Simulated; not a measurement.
# C₂H₈AlNSi: one molecule under many settings, part 2 of 2

Gaussian basis; the settings change from run to run. The steps go on from the part before.

### 9 B97/def2-SVP

in.yaml reads:

```yaml
crystal:
  periodic: [false, false, false]
  atoms:
    - {symbol: C, position_ang: [-1.991609, 0.676231, 0.982139]}
    - {symbol: N, position_ang: [-0.775153, 0.341675, 0.966361]}
    - {symbol: C, position_ang: [-0.160674, -0.085650, -0.252289]}
    - {symbol: Al, position_ang: [0.495539, -1.939884, -0.066688]}
    - {symbol: Si, position_ang: [1.380539, 0.959262, -0.547551]}
    - {symbol: H, position_ang: [-2.442936, 0.994549, 1.919616]}
    - {symbol: H, position_ang: [-2.628294, 0.662085, 0.086510]}
    - {symbol: H, position_ang: [-0.810461, -0.006175, -1.145757]}
    - {symbol: H, position_ang: [1.152124, -2.608964, -1.347777]}
    - {symbol: H, position_ang: [0.367957, -2.706030, 1.310445]}
    - {symbol: H, position_ang: [2.445354, 0.579682, 0.425844]}
    - {symbol: H, position_ang: [1.891376, 0.688379, -1.918471]}
    - {symbol: H, position_ang: [1.096938, 2.410339, -0.397679]}
basis:
  gaussian: {orbitals: def2-SVP}
hamiltonian: {xc: {name: B97}}
output: {forces: true}
```

Started as:

```bash
$ dft run in.yaml --threads 4 --pin off --events-out ev --progress --plain --max-ram 10444MiB
```

Standard output:

```text
Functional definition: B97
  name "B97"
  cite "Becke, J. Chem. Phys. 107, 8554 (1997) doi:10.1063/1.475007"
  parameter cx = 0.1943
  parameter cx0 = 0.8094
  parameter cx1 = 0.5073
  parameter cx2 = 0.7481
  parameter css0 = 0.1737
  parameter css1 = 2.3487
  parameter css2 = -2.4868
  parameter cos0 = 0.9454
  parameter cos1 = 0.7471
  parameter cos2 = -4.5961
  exchange = spin_sum(e_x_unif_s*poly(b97_u_x, cx0, cx1, cx2)) + cx*exact_x
  correlation = spin_sum(e_c_pw_same_spin*poly(b97_u_same, css0, css1, css2))
      + integral(e_c_pw_opposite_spin*poly(b97_u_opposite, cos0, cos1, cos2))
1172 factors; integrals over basis functions are off by at most 1.3e-3 eV
mean field evaluation 1: about -18151.2470 eV, gradient 4.6e1 eV
mean field evaluation 2: about -18144.7656 eV, gradient 6.8e1 eV
mean field evaluation 4: about -18156.8331 eV, gradient 5.2e0 eV
mean field evaluation 8: about -18157.0375 eV, gradient 2.6e-1 eV
mean field evaluation 16: about -18157.0377 eV, gradient 3.2e-5 eV
mean field -18157.03769276 eV, -667.2588279269 hartree, gradient 3.2e-5 eV, S^2 0.000000; 0 other end points of the search recorded, 0 dependent functions left out
the calculation of the forces begins
reference -18157.03772280 eV, -667.2588290308 hartree; 27, 27 occupied and 91, 91 virtual orbitals, 1172 factors
Total energy: -18157.03772280 eV, -667.2588290308 hartree
Atom 0 at    -1.991609     0.676231     0.982139 Å, force    -0.342322     0.110320     0.098144 eV/Å
Atom 1 at    -0.775153     0.341675     0.966361 Å, force     0.553548    -0.134102     0.189730 eV/Å
Atom 2 at    -0.160674    -0.085650    -0.252289 Å, force     0.100212    -0.134845     0.038037 eV/Å
Atom 3 at     0.495539    -1.939884    -0.066688 Å, force     0.029388    -0.164921     0.016399 eV/Å
Atom 4 at     1.380539     0.959262    -0.547551 Å, force     0.177990     0.138617    -0.048821 eV/Å
Atom 5 at    -2.442936     0.994549     1.919616 Å, force    -0.229918     0.136012     0.350032 eV/Å
Atom 6 at    -2.628294     0.662085     0.086510 Å, force    -0.273011     0.011808    -0.305792 eV/Å
Atom 7 at    -0.810461    -0.006175    -1.145757 Å, force    -0.191917     0.019478    -0.309194 eV/Å
Atom 8 at     1.152124    -2.608964    -1.347777 Å, force     0.022861    -0.041257    -0.036437 eV/Å
Atom 9 at     0.367957    -2.706030     1.310445 Å, force     0.003285    -0.046372     0.045078 eV/Å
Atom 10 at     2.445354     0.579682     0.425844 Å, force     0.103052    -0.016997     0.080845 eV/Å
Atom 11 at     1.891376     0.688379    -1.918471 Å, force     0.060172    -0.011810    -0.123277 eV/Å
Atom 12 at     1.096938     2.410339    -0.397679 Å, force    -0.013341     0.134070     0.005255 eV/Å
Dipole moment:    -0.259659     0.001722    -0.201785 e Å
```

Wall time 3.3 s (4 threads of Arm Neoverse V2, shared host).

Largest force 0.600 eV/Å, dipole 1.58 D.

### 10 r2SCAN/def2-TZVPP

Options: D3(BJ) with three-body dispersion, high accuracy.

in.yaml: that of step 9 with these lines changed.

```diff
@@ -17,4 +17,4 @@
 basis:
-  gaussian: {orbitals: def2-SVP}
-hamiltonian: {xc: {name: B97}}
-output: {forces: true}
+  gaussian: {orbitals: def2-TZVPP}
+hamiltonian: {xc: {name: r2SCAN}, dispersion: d3bjatm}
+accuracy: high
```

The command is unchanged.

Standard output:

```text
Functional definition: r2SCAN
  name "r2SCAN"
  cite "Furness, Kaplan, Ning, Perdew & Sun, J. Phys. Chem. Lett. 11, 8208 (2020) doi:10.1021/acs.jpclett.0c02405"
  cite "Furness, Kaplan, Ning, Perdew & Sun, J. Phys. Chem. Lett. 11, 9248 (2020) doi:10.1021/acs.jpclett.0c03077"
  parent r2scan
  parameter k0 = 0.174
  parameter k1 = 0.065
  parameter a1 = 4.9479
  exchange = r2scan_x(k0 = k0, k1 = k1, a1 = a1)
  correlation = r2scan_c
5135 factors; integrals over basis functions are off by at most 4.6e-8 eV
mean field evaluation 1: about -18156.0199 eV, gradient 6.3e1 eV
mean field evaluation 2: about -18088.5744 eV, gradient 1.4e2 eV
mean field evaluation 4: about -18165.1019 eV, gradient 1.2e1 eV
mean field evaluation 8: about -18165.5884 eV, gradient 8.7e-1 eV
mean field evaluation 16: about -18165.5874 eV, gradient 1.7e-4 eV
mean field -18165.58736706 eV, -667.5730226621 hartree, gradient 9.0e-8 eV, S^2 0.000000; 0 other end points of the search recorded, 0 dependent functions left out
reference -18165.58736825 eV, -667.5730227059 hartree; 27, 27 occupied and 262, 262 virtual orbitals, 5135 factors
Total energy: -18165.67651972 eV, -667.5762989620 hartree
```

Run time: 21 s. Hardware: 4 threads of Arm Neoverse V2, shared host; peak memory 2.4 GiB.

### 11 The runs in one table

```csv
level,charge,multiplicity,geometry,functions,energy (eV),time
CAM-B3LYP/def2-mTZVPP,0,1,relaxed,151,-18167.346,6 s
B97/def2-TZVPP,0,3,relaxed,289,-18162.106,46 s
B2GP-PLYP/6-31G*,-1,2,relaxed,99,-18151.317,25 s
wB97X-V/def2-TZVPD,0,1,relaxed,269,-18165.903,11 s
B3LYP/pcseg-2,0,1,relaxed,270,-18171.120,17 s
revPBE/def2-SVPD,0,1,shaken,172,-18156.030,1.9 s
PBE0/6-31G*,-1,2,relaxed,99,-18155.839,1.6 s
B97/def2-SVP,0,1,relaxed,118,-18157.038,3.3 s
r2SCAN/def2-TZVPP,0,1,relaxed,289,-18165.677,21 s
```

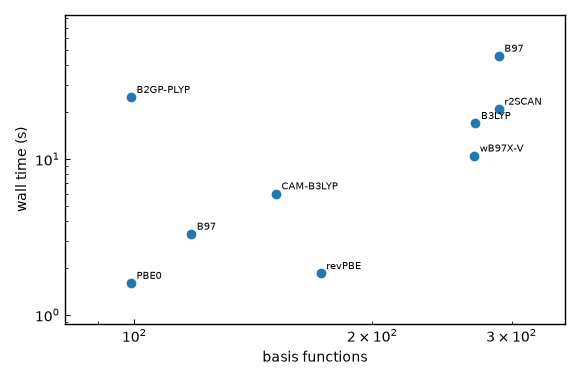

Wall time against the number of basis functions (shared host).

### 12 Results

The summary covers parts 1 to 2.

| quantity | value |
| --- | --- |
| runs | 9 |
| quickest | PBE0/6-31G*, 1.6 s |
| slowest | B97/def2-TZVPP, 46 s |
| spread of total energies, same state and geometry | 14.1 eV |

Run time spans a factor of 29, from PBE0/6-31G* to B97/def2-TZVPP. The jobs differ in tasks and options as well as level. Total energies at one charge and spin differ by 14 eV between levels, so only differences within one level mean anything. At the PBE0-D4/def2-TZVP geometry and in the same state, the sound runs without point charges leave forces up to 0.60 eV/Å (B97/def2-SVP), against 3.0 eV/Å where the atoms were moved.
